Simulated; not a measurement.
**Geometry relaxation of Ga$_{8}$SiN$_{8}$ (part 1 of 3)**

- system: Ga$_{8}$SiN$_{8}$ (slab, 17 atoms in the cell)
- method: DFT PBE, scalar-relativistic, plane waves, PAW, PAW set soft_1, spin-polarised

The structure derives from an entry of the Crystallography Open Database. The input holds or restrains some coordinates. Forces given for the steps count only the free coordinates.

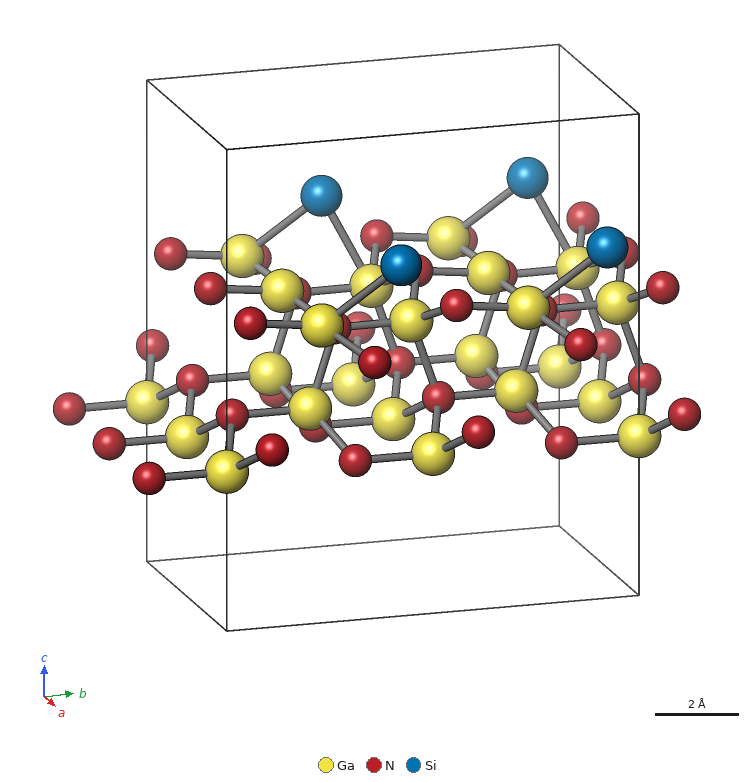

Figure 1. The structure as given in the input (ball-and-stick view of the 1 × 2 repeat of the cell, with the vacuum cut short, seen slightly off an axis; bonded neighbours outside the cell are drawn too). An atom can appear more than once, as a periodic image.

Input file:
```yaml
crystal:
  lattice:
    - [6.4373054514, 0.0, 0.0]
    - [0.0, 5.2434880734, 0.0]
    - [0.0, 0.0, 19.1910778269]
  atoms:
    - { symbol: Ga, position: [0.0, 0.0008659249, 0.2084301901] }
    - { symbol: Ga, position: [0.5, 0.0008659249, 0.2084301901] }
    - { symbol: "N", position: [0.0, 0.6241340751, 0.2084301901] }
    - { symbol: "N", position: [0.5, 0.6241340751, 0.2084301901] }
    - { symbol: Ga, position: [0.25, 0.5008659249, 0.2568456578] }
    - { symbol: Ga, position: [0.75, 0.5008659249, 0.2568456578] }
    - { symbol: "N", position: [0.25, 0.1241340751, 0.2568456578] }
    - { symbol: "N", position: [0.75, 0.1241340751, 0.2568456578] }
    - { symbol: Ga, position: [0.25, 0.9918618156, 0.3610150164] }
    - { symbol: Ga, position: [0.75, 0.9918618156, 0.3610150164] }
    - { symbol: "N", position: [0.25, 0.6214454689, 0.360282998] }
    - { symbol: "N", position: [0.75, 0.6214454689, 0.360282998] }
    - { symbol: Ga, position: [0.0, 0.4623164221, 0.3897090819] }
    - { symbol: Ga, position: [0.5, 0.4623164221, 0.3897090819] }
    - { symbol: "N", position: [0.0, 0.1155219646, 0.4007632034] }
    - { symbol: "N", position: [0.5, 0.1155219646, 0.4007632034] }
    - { symbol: Si, position: [0.1666666667, 0.7821886313, 0.4766713483], spin: 2.0 }
basis:
  ecutwfc: 420
kpoints:
  mp_grid: { grid: [4, 5, 1] }
hamiltonian:
  xc: pbe
  pseudopotentials: { kind: paw, paw: { folder: soft_1 } }
scf:
  occupations: { method: gaussian, width: 0.05 }
output:
  forces: true
  eigenvalues: true
  populations: true
magnetization:
  spin_polarized: true
relax:
  adjacent_minimum: "off"
  f_tol: 0.025
  max_steps: 16
  constraints:
    - { sites: [0, 1, 2, 3, 4, 5, 6, 7, 8, 9, 10, 11, 12, 13, 14, 15] }
    - { sites: [16], fix: xy }
efield:
  axis: 3
  dipole_correction: true
  ramp_width: 0.04
```

Machine: 4 threads of Arm Neoverse V2, 24 GiB of memory available, shared host.

Command:
```bash
dft run input.yaml --threads 4 --pin off --max-ram 12288MiB --backend cpu --events-out ev --progress --plain --runs-dir out
```

What the program printed:
```
Engine: dft, aarch64-unknown-linux-gnu
Pseudopotentials: kind: paw
Pseudopotential: Ga, paw, valence charge 13, recommended cutoff 420 eV (normal), [file]
Pseudopotential: N, paw, valence charge 5, recommended cutoff 420 eV (normal), [file]
Pseudopotential: Si, paw, valence charge 4, recommended cutoff 420 eV (normal), [file]
Functional definition: PBE
  parameter kappa = 0.804
  parameter beta = 0.06672455060314922
  exchange = pbe_x(kappa = kappa, mu = beta*pi^2/3)
  correlation = pbe_c(beta = beta)
Crystal: 17 atoms, lattice volume = 647.774 Å³
Basis set: ecut = 420 eV, 12697 PW (Γ), exchange–correlation on 90×72×270 points (8 copies of the dense FFT grid, shifted against one another)
Bands: 92, of which v1, the nominal top of the filled ones, is band 74 counted from 1 (73 counted from 0)
Symmetry: 1 space group operations
k-points: 11 of 20 (time reversal used)
Non-local potential: Ga, projectors of the file, l = 0: 2, l = 1: 2, l = 2: 3, l = 3: 1
Non-local potential: N, projectors of the file, l = 0: 2, l = 1: 2, l = 2: 1
Non-local potential: Si, projectors of the file, l = 0: 2, l = 1: 2, l = 2: 1
PAW form: soft (Blöchl's): semilocal exchange-correlation on the pseudo side does not see the compensation charge
PAW one-centre angular grid: Ga, 590 points (default); XC on 64 Gauss nodes
PAW one-centre angular grid: N, 110 points (default); XC on 64 Gauss nodes
PAW one-centre angular grid: Si, 110 points (default); XC on 64 Gauss nodes
Initial density: superposition of atomic densities (neutral atoms: chi_scale 0, normalization atom)
Starting moments: Σ|m| = 2 μB on 1 of 17 sites
Initial wavefunctions: pseudopotential atomic-orbital guess
Functional: x = pbe(κ = 0.804, μ = 0.2195149727645171), c = pbe(β = 0.06672455060314922)
SCF iter   1: F=—  HF=-33987.351452 eV  |F-HF|=—  |Δ(HF+E_count)|=         —  Δρ=4.69e-2 (↑4.69e-2 ↓4.56e-2)  dr2=7.71e1  dr2_m=2.08e-1  M=0.900 μB ∫|m|=0.995 μB  β_m=0.30  ethr=3.10e-3  p=0.000 e·Å  D=6.22e-6 V/Å  ΔV_dip=-0.00 eV  dr2_dipole=1.33e0  V_vac-E_F(+/−)=6.11/6.11 eV  ⟨swp⟩=7.4  Hψ=8344  notcnv=0  defer=76
efield: sawtooth ramp at fractional position 0.8226 (placed from the atoms, in the widest stretch of the axis that holds none; the zero of the levels goes with the place), width 0.0400; the density the first Hamiltonian is built on has a dipole p = 0.000 e·Å; the dipole correction subtracts the counter field D = 6.22e-6 V/Å, which shifts the + side's vacuum level by -0.00 eV against the − side's; the planar-averaged density in the ramp window peaks in size at 5.3e-6 e/Å³
preconditioner: auto → LDOS  [metal: Δε(μ)=0.039 eV  Ē_g=14.922 eV  σ=0.050 eV  W_gap=0.40  n_scr=102 (ndim 8)  ℏωp=17.7 eV  f_vac=0.594  D(μ)=1.36/eV (n_scr^D=2)]
spin=Collinear: LDOS preconditioning applied to the charge; magnetization (m = ρ↑ − ρ↓) channel mixes plain (no charge-response kernel on spin).
SCF iter   2: F=—  HF=-33972.265169 eV  |F-HF|=—  |Δ(HF+E_count)|=    1.51e1  Δρ=2.17e-2 (↑2.17e-2 ↓2.06e-2)  dr2=1.77e1  dr2_m=1.09e-1  M=0.758 μB ∫|m|=0.838 μB  β_m=0.30  ethr=3.10e-3  p=0.069 e·Å  D=1.92e-2 V/Å  ΔV_dip=-0.37 eV  dr2_dipole=2.02e-1  V_vac-E_F(+/−)=5.19/5.56 eV  ⟨swp⟩=3.0  Hψ=4227  notcnv=0  defer=275  κ⁻¹=1.0e0(r=1)
SCF iter   3: F=—  HF=-33968.976735 eV  |F-HF|=—  |Δ(HF+E_count)|=    3.29e0  Δρ=9.72e-3 (↑9.72e-3 ↓9.14e-3)  dr2=2.68e0  dr2_m=7.00e-2  M=0.566 μB ∫|m|=0.669 μB  β_m=0.30  ethr=3.10e-3  p=0.094 e·Å  D=2.63e-2 V/Å  ΔV_dip=-0.51 eV  dr2_dipole=4.85e-3  V_vac-E_F(+/−)=4.50/5.00 eV  ⟨swp⟩=3.1  Hψ=3377  notcnv=0  defer=283  κ⁻¹=2.0e-2(r=2)
SCF iter   4: F=—  HF=-33968.677525 eV  |F-HF|=—  |Δ(HF+E_count)|=   2.99e-1  Δρ=4.36e-3 (↑4.36e-3 ↓4.34e-3)  dr2=4.08e-1  dr2_m=5.39e-2  M=0.291 μB ∫|m|=0.454 μB  β_m=0.30  ethr=1.81e-3  p=0.057 e·Å  D=1.60e-2 V/Å  ΔV_dip=-0.31 eV  dr2_dipole=1.01e-2  V_vac-E_F(+/−)=4.19/4.50 eV  ⟨swp⟩=2.4  Hψ=2461  notcnv=0  defer=289  κ⁻¹=1.4e-3(r=3)
SCF iter   5: F=—  HF=-33968.694370 eV  |F-HF|=—  |Δ(HF+E_count)|=   1.68e-2  Δρ=3.27e-3 (↑2.92e-3 ↓3.27e-3)  dr2=1.70e-1  dr2_m=3.80e-2  M=0.132 μB ∫|m|=0.362 μB  β_m=0.30  ethr=2.76e-4  p=0.046 e·Å  D=1.30e-2 V/Å  ΔV_dip=-0.25 eV  dr2_dipole=2.75e-2  V_vac-E_F(+/−)=4.05/4.30 eV  ⟨swp⟩=2.8  Hψ=2804  notcnv=0  defer=293  κ⁻¹=1.4e-3(r=4)
SCF iter   6: F=—  HF=-33968.725459 eV  |F-HF|=—  |Δ(HF+E_count)|=   3.11e-2  Δρ=2.35e-3 (↑2.01e-3 ↓2.35e-3)  dr2=5.06e-2  dr2_m=2.17e-2  M=0.110 μB ∫|m|=0.314 μB  β_m=0.30  ethr=1.15e-4  p=0.027 e·Å  D=7.65e-3 V/Å  ΔV_dip=-0.15 eV  dr2_dipole=9.96e-3  V_vac-E_F(+/−)=4.03/4.17 eV  ⟨swp⟩=2.0  Hψ=2302  notcnv=0  defer=293  κ⁻¹=3.3e-4(r=5)
SCF iter   7: F=—  HF=-33968.747175 eV  |F-HF|=—  |Δ(HF+E_count)|=   2.17e-2  Δρ=1.62e-3 (↑1.44e-3 ↓1.62e-3)  dr2=1.03e-2  dr2_m=1.20e-2  M=0.108 μB ∫|m|=0.283 μB  β_m=0.30  ethr=3.42e-5  p=0.011 e·Å  D=3.10e-3 V/Å  ΔV_dip=-0.06 eV  dr2_dipole=6.41e-4  V_vac-E_F(+/−)=4.00/4.06 eV  ⟨swp⟩=2.1  Hψ=2793  notcnv=0  defer=293  κ⁻¹=3.3e-5(r=6)
SCF iter   8: F=—  HF=-33968.760140 eV  |F-HF|=—  |Δ(HF+E_count)|=   1.30e-2  Δρ=1.17e-3 (↑1.06e-3 ↓1.17e-3)  dr2=2.75e-3  dr2_m=7.10e-3  M=0.101 μB ∫|m|=0.248 μB  β_m=0.41  ethr=6.93e-6  p=0.010 e·Å  D=2.85e-3 V/Å  ΔV_dip=-0.05 eV  dr2_dipole=3.43e-4  V_vac-E_F(+/−)=4.04/4.10 eV  ⟨swp⟩=2.0  Hψ=2945  notcnv=0  defer=293
Mixer restart at iter 8: flushing history
spin-set hold released at iteration 8 (site moments contracting): the magnetisation degrees of freedom join the quasi-Newton model from the next iteration; the mixer history was flushed
SCF iter   9: F=—  HF=-33968.770254 eV  |F-HF|=—  |Δ(HF+E_count)|=   1.01e-2  Δρ=8.33e-4 (↑7.14e-4 ↓8.33e-4)  dr2=2.53e-3  dr2_m=3.37e-3  M=0.100 μB ∫|m|=0.211 μB  β_m=0.65  ethr=1.86e-6  p=0.010 e·Å  D=2.68e-3 V/Å  ΔV_dip=-0.05 eV  dr2_dipole=4.58e-4  V_vac-E_F(+/−)=4.06/4.12 eV  ⟨swp⟩=2.5  Hψ=2699  notcnv=0  defer=293
density mixer auto → msr1: a metal under ldos (density of states about μ 0.43 of a free-electron gas's, 102 screened modes)
SCF iter  10: F=—  HF=-33968.779065 eV  |F-HF|=—  |Δ(HF+E_count)|=   8.81e-3  Δρ=1.70e-4 (↑1.70e-4 ↓1.56e-4)  dr2=5.24e-4  dr2_m=1.13e-4  M=0.098 μB ∫|m|=0.135 μB  β_m=0.82  ethr=1.71e-6  p=0.006 e·Å  D=1.57e-3 V/Å  ΔV_dip=-0.03 eV  dr2_dipole=4.34e-5  V_vac-E_F(+/−)=4.11/4.14 eV  ⟨swp⟩=3.0  Hψ=3568  notcnv=0  defer=293
SCF iter  11: F=—  HF=-33968.779208 eV  |F-HF|=—  |Δ(HF+E_count)|=   1.43e-4  Δρ=1.15e-4 (↑1.01e-4 ↓1.15e-4)  dr2=4.26e-4  dr2_m=9.20e-6  M=0.097 μB ∫|m|=0.127 μB  β_m=0.71  ethr=3.54e-7  p=0.006 e·Å  D=1.58e-3 V/Å  ΔV_dip=-0.03 eV  dr2_dipole=2.59e-5  V_vac-E_F(+/−)=4.10/4.13 eV  ⟨swp⟩=2.2  Hψ=3628  notcnv=0  defer=293
SCF iter  12: F=—  HF=-33968.779159 eV  |F-HF|=—  |Δ(HF+E_count)|=   4.92e-5  Δρ=4.59e-5 (↑4.59e-5 ↓4.49e-5)  dr2=1.09e-4  dr2_m=2.01e-6  M=0.097 μB ∫|m|=0.126 μB  β_m=0.66  ethr=2.88e-7  p=0.006 e·Å  D=1.58e-3 V/Å  ΔV_dip=-0.03 eV  dr2_dipole=1.70e-5  V_vac-E_F(+/−)=4.10/4.13 eV  ⟨swp⟩=2.0  Hψ=3283  notcnv=0  defer=293
SCF iter  13: F=—  HF=-33968.779156 eV  |F-HF|=—  |Δ(HF+E_count)|=   3.04e-6  Δρ=2.49e-5 (↑2.49e-5 ↓2.40e-5)  dr2=2.10e-5  dr2_m=1.22e-6  M=0.097 μB ∫|m|=0.125 μB  β_m=0.73  ethr=7.33e-8  p=0.005 e·Å  D=1.48e-3 V/Å  ΔV_dip=-0.03 eV  dr2_dipole=7.42e-7  V_vac-E_F(+/−)=4.10/4.13 eV  ⟨swp⟩=2.0  Hψ=2288  notcnv=0  defer=294
SCF iter  14: F=—  HF=-33968.779163 eV  |F-HF|=—  |Δ(HF+E_count)|=   6.86e-6  Δρ=2.14e-5 (↑2.14e-5 ↓1.75e-5)  dr2=9.85e-6  dr2_m=7.15e-7  M=0.097 μB ∫|m|=0.125 μB  β_m=0.66  ethr=1.06e-8  p=0.005 e·Å  D=1.49e-3 V/Å  ΔV_dip=-0.03 eV  dr2_dipole=2.37e-7  V_vac-E_F(+/−)=4.10/4.13 eV  ⟨swp⟩=18.7  Hψ=11278  notcnv=0
SCF iter  15: F=—  HF=-33968.779166 eV  |F-HF|=—  |Δ(HF+E_count)|=   2.61e-6  Δρ=8.55e-6 (↑8.05e-6 ↓8.55e-6)  dr2=4.05e-7  dr2_m=3.44e-7  M=0.097 μB ∫|m|=0.126 μB  β_m=0.69  ethr=6.65e-9  p=0.005 e·Å  D=1.51e-3 V/Å  ΔV_dip=-0.03 eV  dr2_dipole=5.12e-9  V_vac-E_F(+/−)=4.10/4.13 eV  ⟨swp⟩=9.0  Hψ=7806  notcnv=0
SCF iter  16: F=—  HF=-33968.779167 eV  |F-HF|=—  |Δ(HF+E_count)|=   1.32e-6  Δρ=6.22e-6 (↑6.22e-6 ↓6.10e-6)  dr2=1.22e-7  dr2_m=2.09e-7  M=0.097 μB ∫|m|=0.126 μB  β_m=0.85  ethr=2.73e-10  p=0.005 e·Å  D=1.51e-3 V/Å  ΔV_dip=-0.03 eV  dr2_dipole=2.78e-9  V_vac-E_F(+/−)=4.10/4.13 eV  ⟨swp⟩=6.5  Hψ=6444  notcnv=0
SCF iter  17: F=—  HF=-33968.779168 eV  |F-HF|=—  |Δ(HF+E_count)|=   1.26e-6  Δρ=5.45e-6 (↑5.14e-6 ↓5.45e-6)  dr2=1.90e-7  dr2_m=1.45e-7  M=0.097 μB ∫|m|=0.127 μB  β_m=0.92  ethr=8.22e-11  p=0.005 e·Å  D=1.51e-3 V/Å  ΔV_dip=-0.03 eV  dr2_dipole=9.59e-9  V_vac-E_F(+/−)=4.10/4.13 eV  ⟨swp⟩=6.4  Hψ=5720  notcnv=0
SCF iter  18: F=—  HF=-33968.779170 eV  |F-HF|=—  |Δ(HF+E_count)|=   1.68e-6  Δρ=4.64e-6 (↑4.58e-6 ↓4.64e-6)  dr2=2.76e-7  dr2_m=8.30e-8  M=0.097 μB ∫|m|=0.127 μB  β_m=0.90  ethr=8.22e-11  p=0.005 e·Å  D=1.51e-3 V/Å  ΔV_dip=-0.03 eV  dr2_dipole=1.28e-9  V_vac-E_F(+/−)=4.10/4.13 eV  ⟨swp⟩=6.1  Hψ=6084  notcnv=0
SCF iter  19: F=—  HF=-33968.779171 eV  |F-HF|=—  |Δ(HF+E_count)|=   1.37e-6  Δρ=3.27e-6 (↑3.27e-6 ↓3.25e-6)  dr2=1.51e-7  dr2_m=4.02e-8  M=0.097 μB ∫|m|=0.128 μB  β_m=0.86  ethr=8.22e-11  p=0.005 e·Å  D=1.51e-3 V/Å  ΔV_dip=-0.03 eV  dr2_dipole=3.39e-10  V_vac-E_F(+/−)=4.10/4.13 eV  ⟨swp⟩=7.0  Hψ=6906  notcnv=0
SCF iter  20: F=-33968.779172 eV  HF=-33968.779172 eV  |F-HF|=7.44e-9  |Δ(HF+E_count)|=   5.08e-7  Δρ=2.15e-6 (↑2.15e-6 ↓1.85e-6)  dr2=6.41e-8  dr2_m=1.24e-8  M=0.097 μB ∫|m|=0.129 μB  ethr=8.22e-11  p=0.005 e·Å  D=1.51e-3 V/Å  ΔV_dip=-0.03 eV  dr2_dipole=2.23e-10  V_vac-E_F(+/−)=4.10/4.13 eV  ⟨swp⟩=5.8  Hψ=5962  notcnv=0
SCF 1 converged in 20 iterations: F = -33968.779172 eV  dr2 = 6.41e-8
  greatest PAW one-centre occupation: 0.996 electrons in one spin orbital (limit 2), on the Ga atom at site 5 (counted from 0), in its partial waves of l = 2
relax step   1: F+E_penalty+E_count = -33968.77917180 eV  Δ(F+E_penalty+E_count) = +0.000e0 eV  max|allowed force component| = 1.268e-1 eV/Å  Δτ_max = 0.0000 Å  (20 SCF iters, dr2 threshold 1.56e-5 eV, accepted)
Initial density: handed on by an earlier stage of this run
Starting moments: Σ|m| = 2 μB on 1 of 17 sites; this step starts from the density that it was given
Initial wavefunctions: those handed on with the density
iter 1 solved again at ethr=3.60e-7 eV; its pass at ethr=3.10e-3 eV (dr2=5.33e-4 eV) is discarded
```

Cost: the PBE relaxation behind this (17 atoms in its input) took 2.7 min of wall time on 4 threads of Arm Neoverse V2. The machine was shared, so the time is rough. The program was a development build.
